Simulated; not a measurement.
## Phonons of ScBi (Fm-3m) against volume

Does ScBi (Fm-3m) expand much on heating, by its phonons?

Calculated with an electronic-structure code; DFT PBEsol, scalar-relativistic, plane waves, PAW; PAW set soft_1.

## 1. The structure

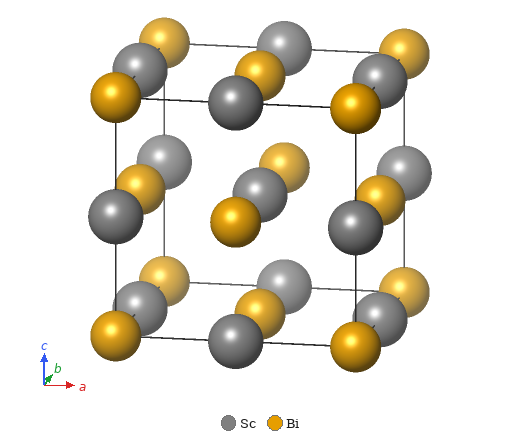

The cell as given, slightly off an axis (scandium grey, bismuth orange). This picture shows the conventional cell, with its axes. Some periodic images of atoms are drawn too.

## 2. The dispersion

The cell comes from relaxations at this level that are not shown. Stability and thermal properties need the whole zone. Linear response on a 4×4×4 q mesh gives force constants as far as a supercell of that size would.

input.yaml

```yaml
crystal:
  lattice:
    - [0.0, 2.9704017169, 2.9704017169]
    - [2.9704017169, 0.0, 2.9704017169]
    - [2.9704017169, 2.9704017169, 0.0]
  atoms:
    - { symbol: Sc, position: [0.5, 0.5, 0.5] }
    - { symbol: Bi, position: [0.0, 0.0, 0.0] }
kpoints:
  mp_grid: { grid: [12, 12, 12] }
hamiltonian:
  xc: pbesol
  pseudopotentials: { kind: paw, paw: { folder: soft_1 }, xc_functional: pbe }
scf:
  occupations: { method: methfessel_paxton, width: 0.2 }
output:
  eigenvalues: true
phonons:
  method: dfpt
  qmesh: [4, 4, 4]
  temperatures: { t_max: 1000, t_step: 50 }
  qpath:
    path:
      - [[0.0, 0.0, 0.0], [0.5, 0.0, 0.5], [0.625, 0.25, 0.625]]
      - [[0.375, 0.375, 0.75], [0.0, 0.0, 0.0], [0.5, 0.5, 0.5], [0.5, 0.25, 0.75], [0.5, 0.0, 0.5]]
    npoints: 10
```

Command:

```
> dft run input.yaml --threads 4 --pin off --max-ram 10240MiB --backend cpu --events-out ev --progress --plain --runs-dir out
```

Numbers of over 12 decimals in the logs are rounded to 6 here.

The log of the run:

```text
Engine: dft, aarch64-unknown-linux-gnu
Pseudopotentials: kind: paw
Pseudopotential: Sc, paw, valence charge 11, recommended cutoff 420 eV (normal), soft_1/Sc.paw
Pseudopotential: Bi, paw, valence charge 15, recommended cutoff 420 eV (normal), soft_1/Bi.paw
Functional definition: PBEsol
  exchange = pbesol_x
  correlation = pbesol_c
Crystal: 2 atoms, lattice volume = 52.417 Å³
Basis set: ecut = 420 eV, 965 PW (Γ), exchange–correlation on 60×60×60 points (8 copies of the dense FFT grid, shifted against one another)
Bands: 17, of which v1, the nominal top of the filled ones, is band 13 counted from 1 (12 counted from 0)
Symmetry: 48 space group operations
k-points: 72 of 1728
Non-local potential: Sc, projectors of the file, l = 0: 3, l = 1: 2, l = 2: 3, l = 3: 1
Non-local potential: Bi, projectors of the file, l = 0: 2, l = 1: 2, l = 2: 2, l = 3: 1
PAW form: soft (Blöchl's): semilocal exchange-correlation on the pseudo side does not see the compensation charge
PAW frozen core: Sc, regenerated for the run's functional, and the local potential with it (the file was generated under x = pbe(κ = 0.804, μ = 0.219515), c = pbe(β = 0.066725))
PAW frozen core: Bi, regenerated for the run's functional, and the local potential with it (the file was generated under x = pbe(κ = 0.804, μ = 0.219515), c = pbe(β = 0.066725))
PAW one-centre angular grid: Sc, 590 points (default); XC on 64 Gauss nodes
PAW one-centre angular grid: Bi, 590 points (default); XC on 64 Gauss nodes
Initial density: superposition of atomic densities (chi_scale 0.1, normalization cell, long waves kept (reshape's long-wave potential 0.00 eV rms))
Initial wavefunctions: pseudopotential atomic-orbital guess
Functional: x = pbesol(κ = 0.804, μ = 0.123457), c = pbesol(β = 0.046)
SCF iter   1: F=—  HF=-14357.534303 eV  |F-HF|=—  |Δ(HF+E_count)|=         —  Δρ=3.66e-2  dr2=1.02e0  ethr=3.10e-3  ⟨swp⟩=5.1  Hψ=5178  notcnv=0
preconditioner: auto → Kerker (q_TF=auto, 2.427 Å⁻¹)  [metal: Δε(μ)=0.078 eV  Ē_g=14.826 eV  σ=0.200 eV  W_gap=0.31  n_scr=14 (ndim 8)  ℏωp=21.8 eV  f_vac=0.000  D(μ)=0.54/eV (n_scr^D=0)]
SCF iter   2: F=—  HF=-14357.304785 eV  |F-HF|=—  |Δ(HF+E_count)|=   2.30e-1  S|Δr|=    0.00e0  Δρ=1.52e-2  dr2=9.68e-2  ethr=3.10e-3  ⟨swp⟩=2.6  Hψ=2514  notcnv=0
SCF iter   3: F=—  HF=-14357.303664 eV  |F-HF|=—  |Δ(HF+E_count)|=   1.12e-3  S|Δr|=    0.00e0  Δρ=7.04e-3  dr2=1.68e-2  ethr=3.72e-4  ⟨swp⟩=3.0  Hψ=2150  notcnv=0
SCF iter   4: F=—  HF=-14357.306707 eV  |F-HF|=—  |Δ(HF+E_count)|=   3.04e-3  S|Δr|=    0.00e0  Δρ=1.29e-3  dr2=7.85e-4  ethr=6.48e-5  ⟨swp⟩=3.0  Hψ=2072  notcnv=0
SCF iter   5: F=—  HF=-14357.306874 eV  |F-HF|=—  |Δ(HF+E_count)|=   1.67e-4  S|Δr|=    0.00e0  Δρ=3.11e-4  dr2=7.24e-5  ethr=3.02e-6  ⟨swp⟩=2.0  Hψ=1354  notcnv=0
SCF iter   6: F=—  HF=-14357.306870 eV  |F-HF|=—  |Δ(HF+E_count)|=   4.38e-6  S|Δr|=    0.00e0  Δρ=7.85e-5  dr2=4.97e-6  ethr=2.78e-7  ⟨swp⟩=2.1  Hψ=1580  notcnv=0
SCF iter   7: F=—  HF=-14357.306861 eV  |F-HF|=—  |Δ(HF+E_count)|=   8.69e-6  S|Δr|=    0.00e0  Δρ=2.41e-5  dr2=2.77e-7  ethr=1.91e-8  ⟨swp⟩=2.0  Hψ=1439  notcnv=0
SCF iter   8: F=—  HF=-14357.306867 eV  |F-HF|=—  |Δ(HF+E_count)|=   5.08e-6  S|Δr|=    0.00e0  Δρ=3.30e-6  dr2=9.11e-9  ethr=1.07e-9  ⟨swp⟩=2.0  Hψ=2092  notcnv=0
SCF iter   9: F=—  HF=-14357.306867 eV  |F-HF|=—  |Δ(HF+E_count)|=  3.64e-11  S|Δr|=    0.00e0  Δρ=6.47e-7  dr2=3.61e-10  ethr=3.50e-11  ⟨swp⟩=2.1  Hψ=1534  notcnv=0
SCF iter  10: F=-14357.306867 eV  HF=-14357.306867 eV  |F-HF|=1.82e-12  |Δ(HF+E_count)|=  2.55e-11  S|Δr|=    0.00e0  Δρ=4.43e-8  dr2=6.45e-13  ethr=1.00e-12  ⟨swp⟩=4.2  Hψ=5675  notcnv=0
the search or the solves at the SCF's close seem to have found levels that the self-consistency loop had missed (the run counts 1). By its estimate they hold under 1e-12 electrons; where the run keeps them, the occupations were computed again with them
SCF 1 converged in 10 iterations: F = -14357.306867 eV  dr2 = 6.45e-13
  greatest PAW one-centre occupation: 0.998 electrons in one spin orbital (limit 2), on the Sc atom at site 0 (counted from 0), in its partial waves of l = 0
Initial density: read from a saved state, or passed on in memory by an earlier SCF of this step, an earlier step, the calling program or the single point that the run made first
iter 1 solved again at ethr=9.81e-8 eV; its pass at ethr=3.10e-3 eV (dr2=2.55e-5 eV) is discarded
SCF iter   1: F=—  HF=-14357.306866 eV  |F-HF|=—  |Δ(HF+E_count)|=         —  Δρ=8.92e-7  dr2=2.51e-10  ethr=9.81e-8  ⟨swp⟩=3.0  Hψ=8749  notcnv=0
eigensolver tolerance schedule: the retry pair's looser diagonalisation over-reported the residual by 101811.31 of it (diagonalisation noise at an unbounded share of the residual, at the tolerance the schedule requests for it); recorded, not acted on — ethr = c·dr2/N_el stays at c = 1.0e-1
preconditioner: auto → Kerker (q_TF=auto, 2.427 Å⁻¹)  [metal: Δε(μ)=0.073 eV  Ē_g=6.142 eV  σ=0.200 eV  W_gap=0.30  n_scr=14 (ndim 8)  ℏωp=14.5 eV  f_vac=0.000  D(μ)=0.40/eV (n_scr^D=0)]
SCF iter   2: F=—  HF=-14357.306867 eV  |F-HF|=—  |Δ(HF+E_count)|=   3.04e-7  S|Δr|=    0.00e0  Δρ=5.65e-7  dr2=1.36e-10  ethr=1.00e-12  ⟨swp⟩=3.0  Hψ=3021  notcnv=0
SCF iter   3: F=—  HF=-14357.306867 eV  |F-HF|=—  |Δ(HF+E_count)|=  4.37e-11  S|Δr|=    0.00e0  Δρ=3.27e-7  dr2=3.90e-11  ethr=1.00e-12  ⟨swp⟩=1.1  Hψ=1231  notcnv=0
SCF iter   4: F=—  HF=-14357.306867 eV  |F-HF|=—  |Δ(HF+E_count)|=  1.09e-11  S|Δr|=    0.00e0  Δρ=2.02e-7  dr2=1.37e-11  ethr=1.00e-12  ⟨swp⟩=1.0  Hψ=1224  notcnv=0
SCF iter   5: F=-14357.306867 eV  HF=-14357.306867 eV  |F-HF|=1.82e-12  |Δ(HF+E_count)|=  7.28e-12  S|Δr|=    0.00e0  Δρ=1.09e-7  dr2=3.76e-12  ethr=1.00e-12  ⟨swp⟩=2.0  Hψ=2373  notcnv=0
SCF 2 converged in 5 iterations: F = -14357.306867 eV  dr2 = 3.76e-12
phonons: the bands overlap, so this run is a metal and interpolates without the dipole-dipole term. If the crystal is really an insulator or semiconductor, its LO-TO splitting is missing
NSCF: frozen V_eff on 72 k-points
NSCF: frozen V_eff on 163 k-points
DFPT response loops at q = (0, 0, 0) (fractional): preconditioner auto → Kerker (q_TF=auto, 2.427 Å⁻¹) (partly filled bands, converged f_vac=0.000); β = 1.00, the filter's whole step (`scf.mixing.beta` (0.50) is not read by the response loops under this deck's `scf.mixing.preconditioner`; to damp them name `kerker` or `kerker_dos`, under which they read `scf.mixing.beta`, and type it under 1.00, their step now; both keys bind the ground state too); Broyden in place of MSR1
NSCF: frozen V_eff on 1872 k-points
DFPT response loops at q = (0, 0, 0.25) (fractional): mixed as the last ones told, above
NSCF: frozen V_eff on 952 k-points
DFPT response loops at q = (0, 0, -0.5) (fractional): mixed as the last ones told, above
NSCF: frozen V_eff on 1020 k-points
DFPT response loops at q = (0, 0.25, 0.25) (fractional): mixed as the last ones told, above
NSCF: frozen V_eff on 3456 k-points
DFPT response loops at q = (0, 0.25, -0.5) (fractional): mixed as the last ones told, above
NSCF: frozen V_eff on 1872 k-points
DFPT response loops at q = (0, 0.25, -0.25) (fractional): mixed as the last ones told, above
NSCF: frozen V_eff on 560 k-points
DFPT response loops at q = (0, -0.5, -0.5) (fractional): mixed as the last ones told, above
NSCF: frozen V_eff on 1020 k-points
DFPT response loops at q = (0.25, -0.5, -0.25) (fractional): mixed as the last ones told, above
SCF converged after 10 iterations
Stability not checked: this state was not tested for a lower state beside it, because cold or Methfessel-Paxton smearing, or corrected tetrahedra, fill the levels in a way that the test cannot read (fill_not_monotonic; see scf.lower_state_search)
Free energy (F): -14357.306867 eV
Harris-Foulkes:  -14357.306867 eV  (|F-HF|=1.82e-12)
Internal energy: -14357.307042 eV  (E = F + TS)
E sigma→0 (E₀):  -14357.306910 eV
Entropy (-TS):   0.000175 eV (0.088 meV/atom)
Fermi energy:    11.167345 eV
Step filling:    the computed levels leave a gap of 0.0733 eV = 0.4 smearing widths at the electron count; against every level under it full and every level over it empty, smearing changes F+E_penalty+E_count by +0.090 meV and its σ→0 estimate by +0.046 meV
--- Per-component energies (eV) ---
  E_band       = -236.376788
  E_kinetic    = 466.108634
  E_local      = -2060.962057  (includes V_loc(G=0)·N_el)
  E_nonlocal   = 553.443074
  E_hartree    = 757.132134
  E_xc         = -235.304130
  E_vxc        = -236.117498  (∫ρ·V_xc dr)
  E_paw        = -11479.564324  (= ΣΔE_a)
  E_vpaw       = -473.113475  (= ΣTr[D̂ρ^β])
  E_aug_tail   = 0.000265  (compensation charges beyond the density's cutoff)
  E_ewald      = -2358.379459
  E_core_change = 0.218820  (= ΣΔE_core)
  E_smearing   = 0.000175  (= −TS)
  E_closure    = -0.000000  (closes the sum)
  Σ components = -14357.306867   (vs F -14357.306867, Δ=0.00e0)
--- Band table (eV; the first three rows and the last of 72) ---
  k-point 0: bands = [... 9 lower, -0.6537, 11.8849, 11.8849, 11.8849, 12.3253, 12.3253, 12.5109, 12.5109]
  k-point 1: bands = [... 9 lower, -0.5845, 11.1831, 11.5308, 11.5308, 12.0319, 12.0319, 12.4430, 13.2685]
  k-point 2: bands = [... 9 lower, -0.3846, 9.8691, 10.8539, 10.8539, 12.1463, 12.1463, 12.4428, 14.1426]
  k-point 71: bands = [... 9 lower, 0.8573, 8.2239, 8.2239, 8.8108, 12.7798, 12.7798, 13.1214, 13.2128]
--- Phonons (Γ-DFPT): 2 representative perturbations + reference (Σ response iterations 6) ---
  ASR residual: 2.785e-5 → 0.000e0 eV/Å²; symmetrization residual: 5.584e-7 eV/Å²
  ASR residual per site (eV/Å²): 8.11e-6 2.78e-5
  Γ frequencies (cm⁻¹): 0.00 0.00 0.00 194.86 194.86 194.86
--- Phonons (arbitrary-q DFPT): 8 irreducible q on the 4×4×4 mesh ---
  q = [0.0000, 0.0000, 0.0000] (star 1, of the zone-centre solve; hermiticity 2.16e-7, symmetrization 2.36e-12): -0.00 0.00 0.00 194.86 194.86 194.86
  q = [0.0000, 0.0000, 0.2500] (star 8, 2 solved perturbations on 936 of 1728 k-point pairs; hermiticity 4.84e-7, symmetrization 3.98e-13): 56.99 56.99 74.83 178.23 178.23 207.83
  q = [0.0000, 0.0000, -0.5000] (star 4, 2 solved perturbations on 476 of 1728 k-point pairs; hermiticity 8.70e-14, symmetrization 2.09e-12): 89.90 89.90 105.53 158.89 158.89 223.92
  q = [0.0000, 0.2500, 0.2500] (star 6, 4 solved perturbations in 1608 linear systems a pass and spin channel, the states on 510 of 1728 k-point pairs; hermiticity 2.89e-6, symmetrization 1.74e-13): 36.44 36.44 95.09 175.59 195.41 195.41
  q = [0.0000, 0.2500, -0.5000] (star 24, 4 solved perturbations in 5328 linear systems a pass and spin channel, the states on 1728 of 1728 k-point pairs; hermiticity 3.11e-6, symmetrization 6.37e-13): 70.41 76.79 77.78 176.61 181.71 207.56
  q = [0.0000, 0.2500, -0.2500] (star 12, 4 solved perturbations in 2892 linear systems a pass and spin channel, the states on 936 of 1728 k-point pairs; hermiticity 1.04e-7, symmetrization 1.05e-12): 45.23 90.16 101.24 159.51 196.47 202.80
  q = [0.0000, -0.5000, -0.5000] (star 3, 4 solved perturbations in 886 linear systems a pass and spin channel, the states on 280 of 1728 k-point pairs; hermiticity 1.11e-6, symmetrization 1.14e-12): 45.12 49.85 49.85 187.27 187.27 193.97
  q = [0.2500, -0.5000, -0.2500] (star 6, 4 solved perturbations in 1544 linear systems a pass and spin channel, the states on 510 of 1728 k-point pairs; hermiticity 9.43e-7, symmetrization 3.52e-13): 50.41 50.41 97.91 187.55 194.76 194.76
  sum rule: each row above includes the acoustic sum rule's correction from the zone centre's row sums; it moved no ω² by more than (0.22 cm⁻¹)²
  mesh force constants: q→R imaginary residual 5.36e-18; ASR residual 2.785e-5 → 0.000e0 eV/Å²; symmetrization residual 5.329e-15 eV/Å²
  interpolated dispersion: 62 rows × 6 modes
  density of states and harmonic sums: on the 20×20×20 q-mesh, interpolated from the force constants of a 4×4×4 supercell (no non-analytic term)
  largest difference from the sums on the solved wave vectors: F 1.38e-2 eV, S 1.78e-5 and C_V 4.01e-6 eV/K
  zero-point energy: 0.048143 eV/cell   skipped modes (ω ≤ 0): 3   left out of the sums: 6.25e-5 of the cell's modes: C_V's classical limit lies that fraction below 3 k_B per atom; for a crystal, a wire or a layer, F and S can be off by more, and a phonons.interpolated_qmesh denser along its periods is the remedy for the sampling
```

Wall time 6.3 min (4 threads of Arm Neoverse V1, shared host); peak memory 3.6 GiB.

Numbers from this step:

```
volume per atom                                            : 26.21 Å³
gap on the k-mesh                                          : 0 eV
sum-rule residual before enforcement                       : 2.78e-5 eV/Å²
lowest frequency on the path                               : 0 cm⁻¹
point group                                                : m-3m
highest frequency on the path or at a solved wavevector    : 223.9 cm⁻¹
mean frequency                                             : 129.4 cm⁻¹
Debye temperature (second moment)                          : 266 K
logarithmic mean frequency                                 : 112.6 cm⁻¹
highest optical mode at the zone centre (no LO-TO term)    : 194.9 cm⁻¹
lowest optical zone-centre mode                            : 194.9 cm⁻¹
lowest mode on the q mesh (acoustic modes at Γ apart)      : 36.44 cm⁻¹
zero-point energy per atom                                 : 24.07 meV
heat capacity at 300 K                                     : 24.00 J/(mol atoms K)
vibrational entropy at 300 K                               : 40.80 J/(mol atoms K)
edges of the widest gap between branches, on path and mesh : 105.5, 158.9 cm⁻¹
```

Frequencies (cm⁻¹) solved at each irreducible wavevector; negative means imaginary. Frequencies by wavevector, by row:

```
q in reciprocal lattice units  star  mode 1  mode 2  mode 3  mode 4  mode 5  mode 6
                        0 0 0     1       0       0       0   194.9   194.9   194.9
                     0 0 0.25     8      57      57    74.8   178.2   178.2   207.8
                     0 0 -0.5     4    89.9    89.9   105.5   158.9   158.9   223.9
                  0 0.25 0.25     6    36.4    36.4    95.1   175.6   195.4   195.4
                  0 0.25 -0.5    24    70.4    76.8    77.8   176.6   181.7   207.6
                 0 0.25 -0.25    12    45.2    90.2   101.2   159.5   196.5   202.8
                  0 -0.5 -0.5     3    45.1    49.9    49.9   187.3   187.3     194
              0.25 -0.5 -0.25     6    50.4    50.4    97.9   187.6   194.8   194.8
```

Symmetry leaves 8 wavevectors to solve. The lowest mode among them, the acoustic zeros apart, lies at q = (0, 0.25, 0.25) and is real, 36.4 cm⁻¹.

## 3. Relaxing at another volume, volume ratio 0.97

The volume is scaled by 0.97 and held; symmetry leaves nothing to relax, so this is a single point. The modes can then be followed against volume.

input.yaml, the sections that differ from step 2:

```yaml
crystal:
  lattice:
    - [0.0, 2.9403956076, 2.9403956076]
    - [2.9403956076, 0.0, 2.9403956076]
    - [2.9403956076, 2.9403956076, 0.0]
  atoms:
    - { symbol: Sc, position: [0.5, 0.5, 0.5] }
    - { symbol: Bi, position: [0.0, 0.0, 0.0] }
output:
  forces: true
  stress: true
  eigenvalues: true
# kpoints, hamiltonian, scf: as in step 2
# phonons: removed
```

The log of the run:

```text
[...]
Crystal: 2 atoms, lattice volume = 50.845 Å³
Basis set: ecut = 420 eV, 965 PW (Γ), exchange–correlation on 60×60×60 points (8 copies of the dense FFT grid, shifted against one another)
Bands: 17, of which v1, the nominal top of the filled ones, is band 13 counted from 1 (12 counted from 0)
Symmetry: 48 space group operations
[...]
k-points: 72 of 1728
[...]
--- Band table (eV; the first three rows and the last of 72) ---
  k-point 0: bands = [... 9 lower, -0.3507, 12.3377, 12.3377, 12.3377, 12.8181, 12.8181, 13.0356, 13.0356]
  k-point 1: bands = [... 9 lower, -0.2778, 11.6448, 11.9956, 11.9956, 12.5000, 12.5000, 12.9601, 13.8102]
  k-point 2: bands = [... 9 lower, -0.0671, 10.3112, 11.2988, 11.2988, 12.6144, 12.6144, 12.9511, 14.7164]
  k-point 71: bands = [... 9 lower, 1.2463, 8.5922, 8.5922, 9.2099, 13.2749, 13.2749, 13.6614, 13.7325]
[key lines of the parts left out:]
SCF converged after 8 iterations
Free energy (F): -14357.296956 eV
Fermi energy:    11.603595 eV
P = ⅓ Tr σ = 2.0830 GPa (20.830 kbar)
```

The job ended after 1.2 s (4 threads; peak memory 0.38 GiB; 4.2 s of CPU time).

This step gave:

```yaml
pressure: 2.083 GPa
volume_per_atom: 25.42 Å³
```

The run ends at a pressure of 2.08 GPa.

(Continued in part 2 of 2.)

[Logs are printed without paths, hosts, clocks, repeated set-up lines and the standing remarks that a program may print on its own settings, such as how far it seeks lower states.]

[Hosts, paths, dates, database ids (printed as entryN), source tags and the programs' standing remarks are cut or masked in the printed files.]
